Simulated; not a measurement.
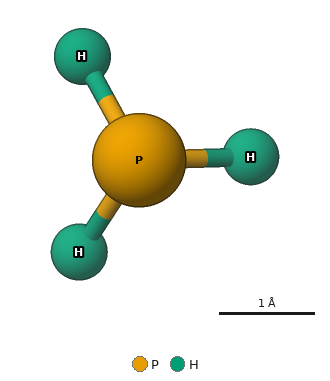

Figure 1. The input geometry (ball-and-stick view, seen at a tilt).

# Run report: PH₃, geometry relaxation

PH₃, computed with RKS PBE0-D4/def2-TZVP.

Figures and captions count atoms from 1; the log counts them from 0 in places.

### The input
```yaml
crystal:
  periodic: [false, false, false]
  atoms:
    - {symbol: P, position_ang: [-0.348844, 0.219762, 1.924215]}
    - {symbol: H, position_ang: [-0.605486, 0.562573, 3.277925]}
    - {symbol: H, position_ang: [1.026844, -0.035347, 2.162338]}
    - {symbol: H, position_ang: [-0.716372, -1.138317, 2.111070]}
basis:
  gaussian: {orbitals: def2-TZVP}
hamiltonian: {xc: pbe0, dispersion: d4}
relax: {f_tol: 0.005, max_steps: 200}
```

Machine: 4 threads of Intel Xeon @ 2.50GHz, 163 GiB of memory available, shared host.

Run as:
```bash
dft run in.yaml --threads 4 --pin off --events-out ev --progress --plain --max-ram 9574MiB
```

### Log
```
Functional definition: PBE0
  name "PBE0"
  cite "Adamo & Barone, J. Chem. Phys. 110, 6158 (1999) doi:10.1063/1.478522"
  cite "Perdew, Burke & Ernzerhof, Phys. Rev. Lett. 77, 3865 (1996) doi:10.1103/PhysRevLett.77.3865"
  parent pbe
  parameter a = 0.25
  parameter kappa = 0.804
  parameter beta = 0.06672455060314922
  exchange = (1 - a)*pbe_x(kappa = kappa, mu = beta*pi^2/3) + a*exact_x
  correlation = pbe_c(beta = beta)
414 factors; their error is unknown
mean field evaluation 1: about -9333.5452 eV, gradient 1.1e1 eV
mean field evaluation 2: about -9333.7811 eV, gradient 8.0e0 eV
mean field evaluation 4: about -9333.9334 eV, gradient 2.2e-1 eV
mean field evaluation 8: about -9333.9417 eV, gradient 9.2e-4 eV
mean field -9333.94169291 eV, -343.0160304415 hartree, gradient 4.9e-5 eV, S^2 0.000000; 0 other end points of the search recorded, 0 dependent functions left out
the calculation of the forces begins
reference -9333.94171531 eV, -343.0160312646 hartree; 9, 9 occupied and 46, 46 virtual orbitals, 414 factors
relax step   1: F+E_penalty+E_count = -9333.96555081 eV  Δ(F+E_penalty+E_count) = +0.000e0 eV  max|allowed force component| = 2.955e-2 eV/Å  Δτ_max = 0.0000 Å  (20 SCF iters, accepted)
these checks for a lower state are left out or cut short: starts, cluster_reference, orbital_swaps, neighbouring_geometries, increment
414 factors; their error is unknown
mean field evaluation 16: about -9333.9418 eV, gradient 1.8e-4 eV
mean field -9333.94179011 eV, -343.0160340136 hartree, gradient 7.1e-6 eV, S^2 0.000000; 0 other end points of the search recorded, 0 dependent functions left out
the calculation of the forces begins
reference -9333.94181251 eV, -343.0160348368 hartree; 9, 9 occupied and 46, 46 virtual orbitals, 414 factors
relax step   2: F+E_penalty+E_count = -9333.96565298 eV  Δ(F+E_penalty+E_count) = -1.022e-4 eV  max|allowed force component| = 6.725e-3 eV/Å  Δτ_max = 0.0039 Å  (19 SCF iters, accepted)
these checks for a lower state are left out or cut short: starts, cluster_reference, orbital_swaps, neighbouring_geometries, increment
414 factors; their error is unknown
mean field -9333.94179695 eV, -343.0160342651 hartree, gradient 3.1e-5 eV, S^2 0.000000; 0 other end points of the search recorded, 0 dependent functions left out
the calculation of the forces begins
reference -9333.94181935 eV, -343.0160350883 hartree; 9, 9 occupied and 46, 46 virtual orbitals, 414 factors
relax step   3: F+E_penalty+E_count = -9333.96565932 eV  Δ(F+E_penalty+E_count) = -6.337e-6 eV  max|allowed force component| = 1.855e-3 eV/Å  Δτ_max = 0.0008 Å  (16 SCF iters, accepted)
414 factors; their error is unknown
mean field evaluation 32: about -9333.9418 eV, gradient 9.1e-4 eV
```

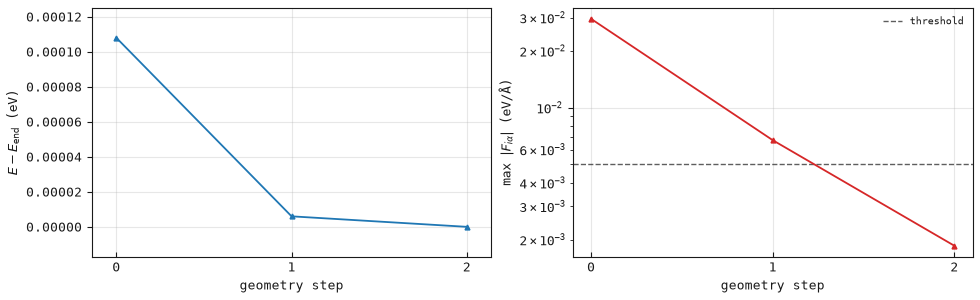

Figure 2. Progress of the relaxation, step by step (the first geometry is step 0 here and step 1 in the log). The energy falls by next to nothing (0.0 eV) in 2 geometry steps. Largest force component: 0.03 eV/Å at the start, 0.0019 eV/Å at the end. The atoms keep their places after the best rigid fit (all moves are under 0.005 Å).

```
mean field -9333.94179695 eV, -343.0160342651 hartree, gradient 3.1e-5 eV, S^2 0.000000; 1 other end points of the search recorded, 0 dependent functions left out
the calculation of the forces begins
reference -9333.94181935 eV, -343.0160350883 hartree; 9, 9 occupied and 46, 46 virtual orbitals, 414 factors
Total energy: -9333.96568172 eV, -343.0169120139 hartree
Atom 0 at    -0.349664     0.221181     1.921851 Å, force    -0.001200     0.001855    -0.000881 eV/Å
Atom 1 at    -0.603936     0.560118     3.276902 Å, force    -0.000086     0.000115     0.000380 eV/Å
Atom 2 at     1.025468    -0.035487     2.163986 Å, force     0.001849    -0.000248     0.000289 eV/Å
Atom 3 at    -0.715726    -1.137141     2.112810 Å, force    -0.000562    -0.001722     0.000212 eV/Å
Dipole moment:     0.047197    -0.079788     0.111786 e Å
```

### Trajectory as extended XYZ (Å, eV, eV/Å), 3 frames, from step=1 to step=3
```
4
Properties=species:S:1:pos:R:3:forces:R:3 step=1 energy=-9333.96555
P    -0.3488    0.2198    1.9242   -0.0162   0.0266  -0.0295
H    -0.6055    0.5626    3.2779    0.0099  -0.0159   0.0001
H     1.0268   -0.0353    2.1623    0.0037  -0.0053   0.0147
H    -0.7164   -1.1383    2.1111    0.0027  -0.0054   0.0148
4
Properties=species:S:1:pos:R:3:forces:R:3 step=2 energy=-9333.96565
P    -0.3497    0.2213    1.9214   -0.0027   0.0038   0.0025
H    -0.6035    0.5595    3.2766   -0.0026   0.0042   0.0016
H     1.0251   -0.0353    2.1644    0.0067  -0.0015  -0.0019
H    -0.7157   -1.1367    2.1132   -0.0014  -0.0065  -0.0022
4
Properties=species:S:1:pos:R:3:forces:R:3 step=3 energy=-9333.96566
P    -0.3497    0.2212    1.9219   -0.0012   0.0019  -0.0009
H    -0.6039    0.5601    3.2769   -0.0001   0.0001   0.0004
H     1.0255   -0.0355    2.1640    0.0018  -0.0002   0.0003
H    -0.7157   -1.1371    2.1128   -0.0006  -0.0017   0.0002
```

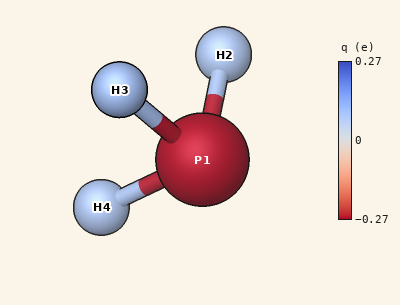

Figure 3. Mulliken charges, as the colour of each atom (ball-and-stick view, seen at a tilt; atoms are numbered from 1 in the order of the input; Mulliken charges depend strongly on the basis). By element: P −0.26 and H +0.09 e.

### Results in brief

- outcome: converged
- total energy: −9333.9657 eV
- mean-field energy: −9333.9418 eV
- dispersion energy: −0.0239 eV
- SCF solution under orbital rotations: stable
- largest force (length of the vector) at the end: 0.002 eV/Å
- dipole moment: 0.70 D
- wall time: 1.4 s (CPU time 4.1 s)
- peak memory: 0.45 GiB
